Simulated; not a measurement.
# B3F2: what a guessed cell relaxes into

Aim: relax a trial structure of B3F2 and see where it ends.

Program: an electronic-structure code. Level of theory: DFT PBE, scalar-relativistic, plane waves, PAW. These are calculated values, not measurements.

1 further run of the same task is left out (it didn't finish).

## Step 1: The starting structure

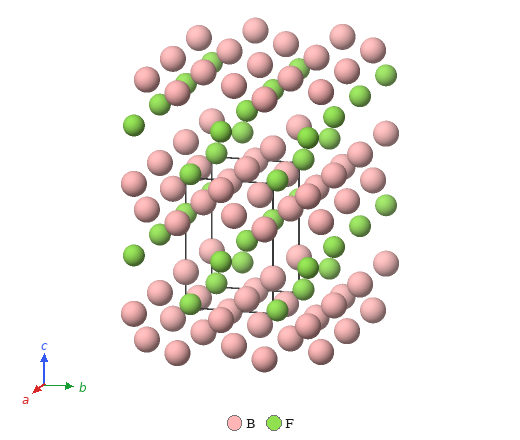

Start, viewed slightly off an axis; boron pink, fluorine green. 3×2×2 cells are drawn. Atoms on the faces are drawn again on the opposite ones.

Structure file:

```
B F
1.0
     3.05842    0.00000    0.00000
     0.00000    3.05842    0.00000
     0.00000    0.00000    4.50468
B F
3 2
Direct
  0.50000 0.00000 0.99346
  0.00000 0.50000 0.99346
  0.00000 0.00000 0.27214
  0.00000 0.00000 0.72113
  0.50000 0.50000 0.28981
```

Recipe of the guess: species swapped into a database cell of Cu3Te2 (P4mm, No. 99), with B on the Cu sites and F on the Te sites. Its size is a rough estimate.

## Step 2: A first look at the guess

Contents of input.yaml:

```yaml
crystal:
  lattice:
    - [3.0584169, 0.0, 0.0]
    - [0.0, 3.0584169, 0.0]
    - [0.0, 0.0, 4.50467752]
  atoms:
    - { symbol: B, position: [0.5, 0.0, 0.99346125] }
    - { symbol: B, position: [0.0, 0.5, 0.99346125] }
    - { symbol: B, position: [0.0, 0.0, 0.27213845] }
    - { symbol: F, position: [0.0, 0.0, 0.72112864] }
    - { symbol: F, position: [0.5, 0.5, 0.28981033] }
basis:
  ecutwfc: 420
kpoints:
  mp_grid: { grid: [6, 6, 4] }
hamiltonian:
  xc: pbe
scf:
  occupations: { method: gaussian, width: 0.1 }
  lower_state_search: "off"
output:
  forces: true
  stress: true
  eigenvalues: true
```

The run is started by

```sh
dft run input.yaml --threads 1 --pin off --max-ram 2560MiB --backend cpu --events-out ev --progress --plain --runs-dir out
```

Output, cut to the lines that bear on the results:

```text
Warning: RAYON_NUM_THREADS=1 ignored (pool sized by the plan → 1); use --threads N
[...]
Pseudopotentials: kind: paw
Pseudopotential: B, paw, valence charge 3, recommended cutoff 420 eV (normal), B.paw
Pseudopotential: F, paw, valence charge 7, recommended cutoff 420 eV (normal), F.paw
Functional definition: PBE
[...]
Crystal: 5 atoms, lattice volume = 42.136 Å³
Basis set: ecut = 420 eV, 815 PW (Γ), exchange–correlation on 48×48×64 points (8 copies of the dense FFT grid, shifted against one another)
Bands: 17, of which v1, the nominal top of the filled ones, is band 12 counted from 1 (11 counted from 0)
Symmetry: 8 space group operations
Space group: P4mm (ITA 99), of the structure as read, at distance tolerance 3.5e-5 Å
[...]
Fermi energy:    7.685830 eV
[...]
--- Forces (eV/Å), atoms counted from 1 ---
  atom   1  B      0.00000000    -0.00000000     1.73252834
  atom   2  B      0.00000000    -0.00000000     1.73252834
  atom   3  B     -0.00000000    -0.00000000    -3.92708998
  atom   4  F     -0.00000000    -0.00000000    -6.85648429
  atom   5  F      0.00000000     0.00000000     7.31822161
[...]
--- Stress (GPa, compression-positive) ---
       15.399115       0.000000       0.000000
        0.000000      15.399115       0.000000
        0.000000       0.000000      35.488341
  P = ⅓ Tr σ = 22.0955 GPa (220.955 kbar)
--- Band table (eV; the first three rows and the last of 30) ---
  k-point 0: bands = ["-18.1793", "-17.1144", "-4.3376", "-0.1647", "-0.0499", "-0.0499", "1.6140", "1.6140", "2.2491", "5.4892", "7.8245", "7.8245", "9.3303", "9.8108", "12.0121", "12.8771", "12.8771"]
[...]
```

It took 1.3 s on 1 thread of Intel Xeon Platinum 8488C (Sapphire Rapids), shared host; peak memory 0.36 GiB.

The probe gives pressure 22.1 GPa, largest force 7.32 eV/Å, gap on this mesh none (metal). A guess like this is first relaxed loosely on the coarse mesh.

## Step 3: Spin check on a coarse mesh

Changes to input.yaml since step 2:

```diff
@@ -9,4 +9,4 @@
     - { symbol: B, position: [0.0, 0.0, 0.27213845] }
-    - { symbol: F, position: [0.0, 0.0, 0.72112864] }
-    - { symbol: F, position: [0.5, 0.5, 0.28981033] }
+    - { symbol: F, position: [0.0, 0.0, 0.72112864], spin: 1.0 }
+    - { symbol: F, position: [0.5, 0.5, 0.28981033], spin: 1.0 }
 basis:
@@ -24 +24,4 @@
   eigenvalues: true
+  populations: true
+magnetization:
+  spin_polarized: true
```

The run is started by

```sh
dft run input.yaml --threads 1 --pin off --max-ram 2560MiB --backend cpu --events-out ev --progress --plain --runs-dir out
```

Output, cut to the lines that bear on the results:

```text
[...]
SCF converged after 21 iterations
Magnetization: 0.4326 μB (11.7163 up, 11.2837 down)
Absolute magnetization: 0.4335 μB (∫|ρ↑−ρ↓|, with the PAW one-centre terms)
Spin contamination: 0.0003 ħ² per cell (⟨S²⟩ above its minimum at these occupations)
[...]
  k-point 0 ↑: bands = ["-18.2081", "-17.1621", "-4.4023", "-0.2211", "-0.1050", "-0.1050", "1.5658", "1.5658", "2.2119", "5.4123", "7.7323", "7.7323", "9.2574", "9.7375", "11.9520", "12.7508", "12.7508", "17.4874"]
[...]
--- Löwdin populations: 5 sites ---
  site symbol       q [e]    m [muB]
     0      B      2.8005     0.1015
     1      B      2.8005     0.1015
     2      B      2.7644     0.1284
     3      F      7.2047     0.0310
     4      F      7.2819     0.0630
  spilling = 0.006436 (of n_electrons = 23.000000)
```

Wall time 6.5 s (1 thread of Intel Xeon Platinum 8488C (Sapphire Rapids), shared host); peak memory 0.37 GiB.

Per atom:

| atom | moment in the atom's sphere (μB) | Löwdin electrons |
| --- | --- | --- |
| B1 | 0.06 | 2.80 |
| B2 | 0.06 | 2.80 |
| B3 | 0.08 | 2.76 |
| F4 | 0.03 | 7.20 |
| F5 | 0.06 | 7.28 |

The same cell is solved with trial moments on F. The largest site moment that stays is 0.08 μB and the cell's total 0.43 μB. The workflow keeps spin only above 0.25 μB on a site, so the next run goes without spin, although a moment survived, so a magnetic state may lie a little lower.

(Part 1 of 3 ends here.)
